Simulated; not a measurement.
# CH₂BNSe: a few dozen steps of dynamics

Aim: follow CH₂BNSe for 30 steps at constant energy (1500 K) and see how far bonds stretch and how energy moves between motion and potential.

Program: an electronic-structure code, Gaussian basis. Level of theory: revPBE/def2-SVP. These are calculated values, not measurements.

## (1) The relaxed structure

An earlier PBE0-D4/def2-TZVP relaxation fixed the geometry.

6 atoms, charge 0, spin multiplicity 1.

Atoms are counted from 1 here; the program's logs count them from 0.

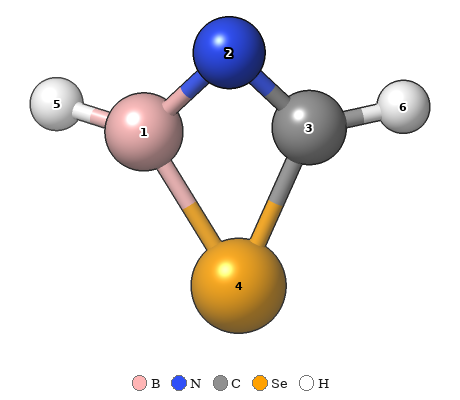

The structure; boron pink, nitrogen blue, carbon grey, selenium orange, hydrogen white; atoms are numbered from 1 in the order of the file.

## (2) Dynamics

Input file in.yaml:

```yaml
crystal:
  periodic: [false, false, false]
  atoms:
    - {symbol: B, position_ang: [-0.467034, 0.703614, -0.422565]}
    - {symbol: N, position_ang: [0.687661, 0.740930, 0.453123]}
    - {symbol: C, position_ang: [0.510862, -0.526537, 0.536611]}
    - {symbol: Se, position_ang: [-1.324644, -1.021606, 0.107990]}
    - {symbol: H, position_ang: [-0.647570, 1.323874, -1.419911]}
    - {symbol: H, position_ang: [1.282825, -1.284373, 0.698552]}
basis:
  gaussian: {orbitals: def2-SVP}
hamiltonian: {xc: {name: revPBE}}
md: {timestep: 0.5 fs, n_steps: 30, ensemble: nve, temperature: 1500, initial_velocities: maxwell_boltzmann, seed: 784}
```

Run with:

```console
> dft run in.yaml --threads 2 --pin off --events-out ev --progress --plain --max-ram 4352MiB
```

What it wrote, cut to the lines that bear on the results:

```text
Functional definition: revPBE
  name "revPBE"
  cite "Zhang & Yang, Phys. Rev. Lett. 80, 890 (1998) doi:10.1103/PhysRevLett.80.890"
  cite "Perdew, Burke & Ernzerhof, Phys. Rev. Lett. 77, 3865 (1996) doi:10.1103/PhysRevLett.77.3865"
[...]
946 factors; their error is unknown
[...]
mean field -68567.96434809 eV, -2519.8262127569 hartree, gradient 6.0e-5 eV, S^2 0.000000; 0 other end points of the search recorded, 0 dependent functions left out
[...]
reference -68567.96438221 eV, -2519.8262140109 hartree; 27, 27 occupied and 57, 57 virtual orbitals, 946 factors
md step     0: t =     0.00 fs  T =  1500.0 K  F+E_penalty+E_count = -68567.96434809 eV  E_kin = 0.775560 eV  conserved = -68567.18878810 eV  (28 SCF iters)
[...]
md step     7: t =     3.50 fs  T =   862.6 K  F+E_penalty+E_count = -68567.63180793 eV  E_kin = 0.445982 eV  conserved = -68567.18582626 eV  (31 SCF iters)
[...]
md step    14: t =     7.00 fs  T =   735.7 K  F+E_penalty+E_count = -68567.56623519 eV  E_kin = 0.380402 eV  conserved = -68567.18583282 eV  (31 SCF iters)
[...]
md step    21: t =    10.50 fs  T =   655.1 K  F+E_penalty+E_count = -68567.52445944 eV  E_kin = 0.338725 eV  conserved = -68567.18573491 eV  (32 SCF iters)
[...]
md step    28: t =    14.00 fs  T =   635.1 K  F+E_penalty+E_count = -68567.51507598 eV  E_kin = 0.328363 eV  conserved = -68567.18671314 eV  (33 SCF iters)
[...]
md step    29: t =    14.50 fs  T =   505.4 K  F+E_penalty+E_count = -68567.44666125 eV  E_kin = 0.261336 eV  conserved = -68567.18532525 eV  (32 SCF iters)
[...]
md step    30: t =    15.00 fs  T =   410.8 K  F+E_penalty+E_count = -68567.39649189 eV  E_kin = 0.212385 eV  conserved = -68567.18410733 eV  (30 SCF iters)
Total energy: -68567.39652608 eV, -2519.8053456826 hartree
Atom 0 at    -0.425098     0.666843    -0.542012 Å, force     0.894920    -2.275363     5.240420 eV/Å
Atom 1 at     0.623092     0.782810     0.567286 Å, force     0.368414    -2.012093    -1.880306 eV/Å
Atom 2 at     0.603354    -0.562462     0.462214 Å, force    -0.519608     2.515858     0.547099 eV/Å
Atom 3 at    -1.337545    -1.018984     0.117011 Å, force     0.553655    -0.471357    -0.843846 eV/Å
Atom 4 at    -0.517317     1.332773    -1.406705 Å, force    -0.317288     1.886637    -2.965699 eV/Å
Atom 5 at     1.508733    -1.258203     0.559695 Å, force    -0.980093     0.356319    -0.097669 eV/Å
Dipole moment:     0.045635    -0.245644    -0.108013 e Å
```

Wall time 19 s (2 threads of Intel Xeon 6975P-C, shared host).

## (3) The trajectory

One row in 2; energies are counted from the first frame:

```
time (fs)  T (K)  potential (meV)  conserved (meV)  B1–H5 (Å)
      0.0   1500              0.0             0.00      1.188
      1.0   1260            125.2             1.17      1.122
      2.0    920            304.4             4.34      1.083
      3.0    810            361.1             4.37      1.084
      4.0    940            291.0             1.59      1.126
      5.0   1021            248.7             0.80      1.192
      6.0    924            299.8             1.85      1.262
      7.0    736            398.1             2.96      1.320
      8.0    577            480.8             3.56      1.357
      9.0    521            509.9             3.73      1.369
     10.0    587            475.6             3.41      1.354
     11.0    734            398.8             2.57      1.315
     12.0    861            331.6             1.40      1.258
     13.0    844            340.2             0.75      1.191
     14.0    635            449.3             2.07      1.131
     15.0    411            567.9             4.68      1.095
```

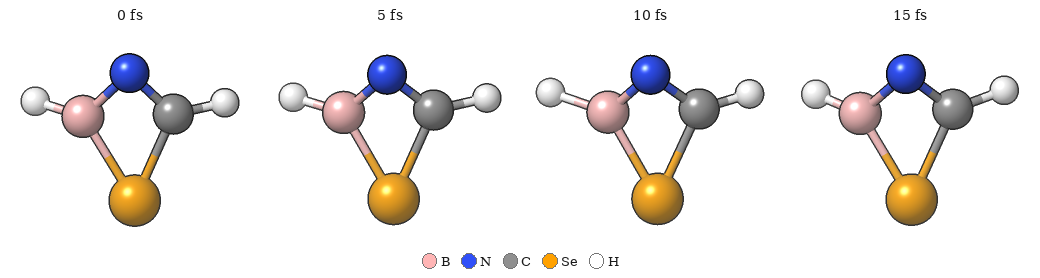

Four frames; sticks are those of the first frame.

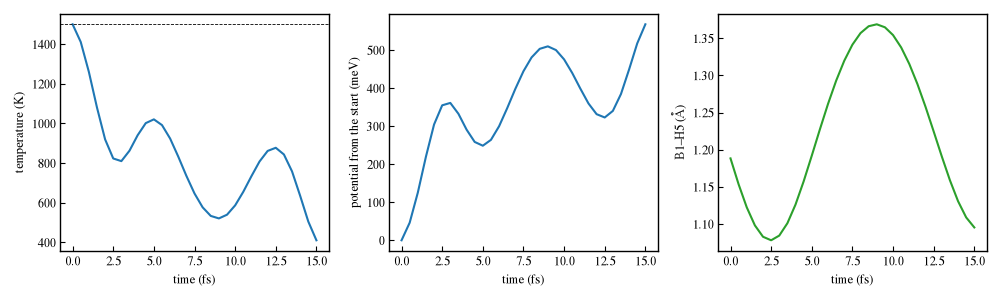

Temperature (the set value dashed), potential energy and the bond that swings most.

Positions (Å) and forces (eV/Å) at 15.0 fs:

```xyz
6

B    -0.425    0.667   -0.542    0.895   -2.275    5.240
N     0.623    0.783    0.567    0.368   -2.012   -1.880
C     0.603   -0.562    0.462   -0.520    2.516    0.547
Se   -1.338   -1.019    0.117    0.554   -0.471   -0.844
H    -0.517    1.333   -1.407   -0.317    1.887   -2.966
H     1.509   -1.258    0.560   -0.980    0.356   -0.098
```

## (4) Results

| quantity | value |
| --- | --- |
| length | 30 steps of 0.5 fs |
| temperature, first and last frame | 1500, 411 K |
| temperature, second half | mean 656 K, from 411 to 877 K |
| swing of the potential | 568 meV |
| largest change of the conserved energy | 4.99 meV |
| range of B1–H5 | 1.078 to 1.369 Å |

**Reading.** From 1500 K at the start the temperature swings between 411 and 1500 K: with 6 atoms there is no steady value. The conserved energy moves by 4.99 meV, 0.9 % of the potential's swing, so the step is short enough for this stretch. B1–H5 swings most, by 0.29 Å; no bond breaks. A run of 15 fs gives no averages.
